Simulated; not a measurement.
# TiH₂ (singlet): wave-function methods side by side at distance Ti1–H2 = 3.375 Å, def2-SVP

How much of the correlation energy of TiH₂ (singlet) does each wave-function method recover here?

Program: an electronic-structure code, Gaussian basis. Level of theory: def2-SVP, core rule «outside noble gas», up to 9 orbitals frozen. These are calculated values, not measurements.

The runs, in order: UHF; CCSD(T) on RHF; CCSD(T) on UHF; CISD; CCSDT(Q) on RHF; CCSDT(Q) on UHF; CASSCF and MRCISD+Q, 2 electrons in 2 orbitals; CASSCF and NEVPT2, 2 electrons in 2 orbitals; CASSCF and MRCISD+Q, 6 electrons in 8 orbitals; CASSCF and NEVPT4(SD), 6 electrons in 8 orbitals; CASSCF and NEVPT2, 6 electrons in 8 orbitals; Full CI.

32 further runs of the same task are left out: 9 for a known fault of the program, 19 that didn't finish, 4 set aside as unsound or not needed.

## (1) The geometry

The geometry derives from a PBE0/def2-TZVP stationary point (not a proven minimum). One bond is set to the value named and the two fragments are kept rigid.

3 atoms, charge 0, spin multiplicity 1.

Atoms are counted from 1 here; the program's logs count them from 0.

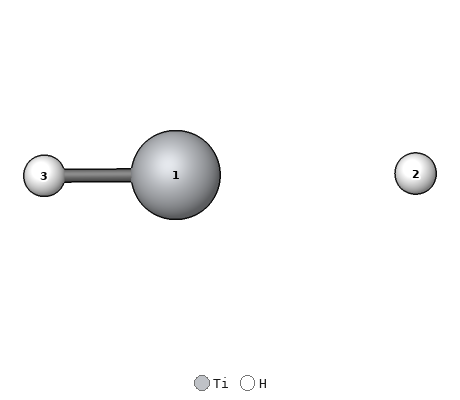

The structure; titanium light grey, hydrogen white; atoms are numbered from 1 in the order of the file.

In the tables R marks a restricted determinant and U an unrestricted one; 'pair' is the active space of 2 electrons in 2 orbitals; 'valence' is the active space of 6 electrons in 8 orbitals; energies count from the table's Hartree-Fock row.

## (2) UHF

Input file in.yaml:

```yaml
crystal:
  periodic: [false, false, false]
  atoms:
    - {symbol: Ti, position_ang: [0.000000, 0.000000, 0.509200]}
    - {symbol: H, position_ang: [0.000000, 0.000000, -2.865800]}
    - {symbol: H, position_ang: [0.000000, 0.000000, 2.356600]}
basis:
  gaussian: {orbitals: def2-SVP}
magnetization: {spin_polarized: true, initial_magnetization: 0}
hamiltonian: {xc: hf}
output: {orbitals: {seedname: orbitals}}
```

Run with:

```bash
$ dft run in.yaml --threads 1 --pin off --events-out ev --progress --plain --max-ram 2393MiB
```

The log of the run, shortened:

```text
Functional definition: HF
  name "HF"
  cite "Fock, Z. Phys. 61, 126 (1930) doi:10.1007/BF01340294"
  parent pbe
[...]
456 factors; integrals over basis functions are off by at most 1.6e-3 eV
[...]
mean field -23111.25835059 eV, -849.3230790106 hartree, gradient 2.3e-6 eV, S^2 2.010427; 32 other end points of the search recorded, 0 dependent functions left out
reference -23111.25835059 eV, -849.3230790106 hartree; 12, 12 occupied and 29, 29 virtual orbitals, 456 factors
Total energy: -23111.25835059 eV, -849.3230790106 hartree
```

Run time: 10 s. Hardware: 1 thread of Arm Neoverse N1, shared host.

From the report: ⟨S²⟩ of the determinant 2.010 (pure singlet: 0.00). The determinant is far from a pure spin state, so its energy mixes those of several spin states (harmless only where they are near-degenerate, as at dissociation).

The unrestricted solution breaks the spin symmetry, so the restricted determinant is unstable here.

## (3) CCSD(T) on RHF

Edit in.yaml of step 2 so:

```diff
@@ -8,4 +8,3 @@
   gaussian: {orbitals: def2-SVP}
-magnetization: {spin_polarized: true, initial_magnetization: 0}
-hamiltonian: {xc: hf}
-output: {orbitals: {seedname: orbitals}}
+magnetization: {spin_polarized: false}
+correlation: {method: ccsd_t, electrons: outside_noble_gas}
```

Launched as before.

The log of the run, shortened:

```text
Functional definition: HF
  name "HF"
  cite "Fock, Z. Phys. 61, 126 (1930) doi:10.1007/BF01340294"
  parent pbe
[...]
456 factors; integrals over basis functions are off by at most 1.6e-3 eV
[...]
mean field -23109.29715001 eV, -849.2510062185 hartree, gradient 4.2e-6 eV, S^2 0.000000; 14 other end points of the search recorded, 0 dependent functions left out; unrestricted orbitals would lower it
[...]
determinant -23109.29715001 eV, -849.2510062185 hartree, with singles and doubles -23112.12686502 eV, -849.3549963272 hartree
determinant -23108.48966824 eV, -849.2213318109 hartree, with singles and doubles -23111.51105578 eV, -849.3323657551 hartree
determinant -23108.32434357 eV, -849.2152562415 hartree, with singles and doubles -23111.42484230 eV, -849.3291974682 hartree
unrestricted determinant -23111.25835058 eV, -849.3230790104 hartree, S^2 2.0104
9 core orbitals not correlated: weight in the atoms' cores, before any rotation towards them, 1.000 or more for the frozen orbitals, at most 0.000 for the correlated occupied ones
reference -23109.29715001 eV, -849.2510062185 hartree; 3, 3 occupied and 29, 29 virtual orbitals, 456 factors
second order -1.74104214 eV of doubles, -0.00000000 eV of singles
cycle   1  -2.84161490 eV  change   -1.2e-2 eV  update   1.3e-2
[...]
cycle  27  -2.98253810 eV  change    1.2e-6 eV  update   1.1e-6
perturbative correction -0.12443390 eV, -0.0045728616 hartree
Total energy: -23112.40412201 eV, -849.3651853336 hartree
```

Run time: 13 s. Hardware: 1 thread of Arm Neoverse N1, shared host.

From the report: correlation -3.1070 eV; T1 0.066; largest double amplitude 0.27.

## (4) CCSD(T) on UHF

Edit in.yaml of step 3 so:

```diff
@@ -8,3 +8,3 @@
   gaussian: {orbitals: def2-SVP}
-magnetization: {spin_polarized: false}
+magnetization: {spin_polarized: true, initial_magnetization: 0}
 correlation: {method: ccsd_t, electrons: outside_noble_gas}
```

Launched as before.

The log of the run, shortened:

```text
Functional definition: HF
  name "HF"
  cite "Fock, Z. Phys. 61, 126 (1930) doi:10.1007/BF01340294"
  parent pbe
[...]
456 factors; integrals over basis functions are off by at most 1.6e-3 eV
[...]
mean field -23111.25835059 eV, -849.3230790106 hartree, gradient 2.3e-6 eV, S^2 2.010427; 64 other end points of the search recorded, 0 dependent functions left out
determinant -23111.25835059 eV, -849.3230790106 hartree, with singles and doubles -23112.71541352 eV, -849.3766250858 hartree
determinant -23111.22032403 eV, -849.3216815602 hartree, with singles and doubles -23112.69363289 eV, -849.3758246624 hartree
determinant -23111.13514742 eV, -849.3185513776 hartree, with singles and doubles -23112.94933064 eV, -849.3852213814 hartree
determinant -23111.12055625 eV, -849.3180151621 hartree, with singles and doubles -23112.93694813 eV, -849.3847663323 hartree
[...]
determinant -23110.44390790 eV, -849.2931487938 hartree, with singles and doubles -23113.36052026 eV, -849.4003323210 hartree
determinant -23110.14965778 eV, -849.2823353013 hartree, with singles and doubles -23113.03456563 eV, -849.3883537093 hartree
9 core orbitals not correlated: weight in the atoms' cores, before any rotation towards them, 0.999 or more for the frozen orbitals, at most 0.000 for the correlated occupied ones
reference -23110.44390790 eV, -849.2931487939 hartree; 3, 3 occupied and 29, 29 virtual orbitals, 456 factors
second order -1.59165474 eV of doubles, -0.00000000 eV of singles
cycle   1  -2.91661250 eV  change   -1.4e-7 eV  update   1.9e-5
[...]
cycle   7  -2.91663325 eV  change   -4.8e-6 eV  update   5.3e-6
perturbative correction -0.14475258 eV, -0.0053195591 hartree
WARN: the results are in doubt because among natural orbitals full CI differs from the method by +1.402 eV
Total energy: -23113.50529373 eV, -849.4056526481 hartree
In doubt: among natural orbitals full CI differs from the method by +1.402 eV
```

Run time: 65 s. Hardware: 1 thread of Arm Neoverse N1, shared host.

From the report: ⟨S²⟩ of the determinant 1.003 (pure singlet: 0.00); correlation -3.0614 eV; T1 0.086; largest double amplitude 0.58. The determinant is far from a pure spin state, so its energy mixes those of several spin states (harmless only where they are near-degenerate, as at dissociation). The program marks this result as in doubt; its last lines say why.

## (5) CISD

Edit in.yaml of step 4 so:

```diff
@@ -8,3 +8,2 @@
   gaussian: {orbitals: def2-SVP}
-magnetization: {spin_polarized: true, initial_magnetization: 0}
-correlation: {method: ccsd_t, electrons: outside_noble_gas}
+correlation: {active_space: {ras: {orbitals: [3, 0, 29], electrons: 6, max_holes: 2, max_particles: 2}, fixed_orbitals: true}}
```

Launched as before.

The log of the run, shortened:

```text
Functional definition: HF
  name "HF"
  cite "Fock, Z. Phys. 61, 126 (1930) doi:10.1007/BF01340294"
  parent pbe
[...]
456 factors; integrals over basis functions are off by at most 1.6e-3 eV
[...]
mean field -23109.29715001 eV, -849.2510062185 hartree, gradient 4.2e-6 eV, S^2 0.000000; 14 other end points of the search recorded, 0 dependent functions left out
reference -23109.29715001 eV, -849.2510062185 hartree; 12, 12 occupied and 29, 29 virtual orbitals, 456 factors
state -23111.89216469 eV, -849.3463712493 hartree
Total energy: -23111.89216469 eV, -849.3463712493 hartree
```

Run time: 2.5 s. Hardware: 1 thread of Arm Neoverse N1, shared host.

From the report: 2,998 determinants.

## (6) CCSDT(Q) on RHF

Edit in.yaml of step 5 so:

```diff
@@ -8,2 +8,3 @@
   gaussian: {orbitals: def2-SVP}
-correlation: {active_space: {ras: {orbitals: [3, 0, 29], electrons: 6, max_holes: 2, max_particles: 2}, fixed_orbitals: true}}
+magnetization: {spin_polarized: false}
+correlation: {method: ccsdt_q, electrons: outside_noble_gas}
```

The command is unchanged.

The log of the run, shortened:

```text
Functional definition: HF
  name "HF"
  cite "Fock, Z. Phys. 61, 126 (1930) doi:10.1007/BF01340294"
  parent pbe
[...]
758 factors; integrals over basis functions are off by at most 2.2e-7 eV
[...]
mean field -23109.29715516 eV, -849.2510064081 hartree, gradient 1.8e-6 eV, S^2 0.000000; 13 other end points of the search recorded, 0 dependent functions left out; unrestricted orbitals would lower it
[...]
determinant -23109.29715516 eV, -849.2510064081 hartree, with singles and doubles -23112.12689775 eV, -849.3549975302 hartree
determinant -23108.48968608 eV, -849.2213324665 hartree, with singles and doubles -23111.51109034 eV, -849.3323670252 hartree
determinant -23108.32437087 eV, -849.2152572447 hartree, with singles and doubles -23111.42494300 eV, -849.3292011688 hartree
unrestricted determinant -23111.25840080 eV, -849.3230808557 hartree, S^2 2.0104
9 core orbitals not correlated: weight in the atoms' cores, before any rotation towards them, 1.000 or more for the frozen orbitals, at most 0.000 for the correlated occupied ones
reference -23109.29715516 eV, -849.2510064081 hartree; 3, 3 occupied and 29, 29 virtual orbitals, 758 factors
second order -1.74108949 eV of doubles, -0.00000000 eV of singles
cycle   1  -2.17816688 eV  change   -4.4e-1 eV  update   1.0e-1
[...]
cycle  57  -3.18806758 eV  change   -1.3e-7 eV  update   1.6e-7
perturbative correction -0.02300168 eV, -0.0008452962 hartree
WARN: these amplitudes may be one of several solutions (largest doubles amplitude 0.53, level shift 0.00 eV)
Total energy: -23112.50822443 eV, -849.3690110270 hartree
```

Wall time 22 s (1 thread of Arm Neoverse N1, shared host).

From the report: correlation -3.2111 eV; T1 0.071; largest double amplitude 0.53. The report flags that the cluster equations may have other roots.

## (7) CCSDT(Q) on UHF

Edit in.yaml of step 6 so:

```diff
@@ -8,3 +8,3 @@
   gaussian: {orbitals: def2-SVP}
-magnetization: {spin_polarized: false}
+magnetization: {spin_polarized: true, initial_magnetization: 0}
 correlation: {method: ccsdt_q, electrons: outside_noble_gas}
```

Same command.

The log of the run, shortened:

```text
Functional definition: HF
  name "HF"
  cite "Fock, Z. Phys. 61, 126 (1930) doi:10.1007/BF01340294"
  parent pbe
[...]
758 factors; integrals over basis functions are off by at most 2.2e-7 eV
[...]
mean field -23111.25840080 eV, -849.3230808557 hartree, gradient 2.5e-6 eV, S^2 2.010427; 65 other end points of the search recorded, 0 dependent functions left out
determinant -23111.25840080 eV, -849.3230808557 hartree, with singles and doubles -23112.71548483 eV, -849.3766277063 hartree
determinant -23111.22037470 eV, -849.3216834225 hartree, with singles and doubles -23112.69371017 eV, -849.3758275022 hartree
determinant -23111.13518424 eV, -849.3185527308 hartree, with singles and doubles -23112.94937111 eV, -849.3852228686 hartree
determinant -23111.12059417 eV, -849.3180165555 hartree, with singles and doubles -23112.93699443 eV, -849.3847680338 hartree
[...]
determinant -23110.29932058 eV, -849.2878353079 hartree, with singles and doubles -23113.30803765 eV, -849.3984036206 hartree
determinant -23110.14969082 eV, -849.2823365154 hartree, with no singles and doubles
determinant -23110.11718246 eV, -849.2811418554 hartree, with singles and doubles -23113.05528991 eV, -849.3891153125 hartree
9 core orbitals not correlated: weight in the atoms' cores, before any rotation towards them, 0.999 or more for the frozen orbitals, at most 0.000 for the correlated occupied ones
reference -23110.44391853 eV, -849.2931491844 hartree; 3, 3 occupied and 29, 29 virtual orbitals, 758 factors
second order -1.59169866 eV of doubles, -0.00000000 eV of singles
cycle   1  -1.99008117 eV  change   -4.0e-1 eV  update   1.0e-1
[...]
cycle  35  -3.13671333 eV  change   -1.3e-7 eV  update   7.5e-8
perturbative correction 0.00381385 eV, 0.0001401565 hartree
WARN: the results are in doubt because among natural orbitals full CI differs from the method by +1.394 eV
Total energy: -23113.57681800 eV, -849.4082811166 hartree
In doubt: among natural orbitals full CI differs from the method by +1.394 eV
```

Run time: 2.7 min. Hardware: 1 thread of Arm Neoverse N1, shared host.

From the report: ⟨S²⟩ of the determinant 1.003 (pure singlet: 0.00); correlation -3.1329 eV; T1 0.101; largest double amplitude 0.71. The determinant is far from a pure spin state, so its energy mixes those of several spin states (harmless only where they are near-degenerate, as at dissociation). The program marks this result as in doubt; its last lines say why.

(Continued in part 2 of 2.)
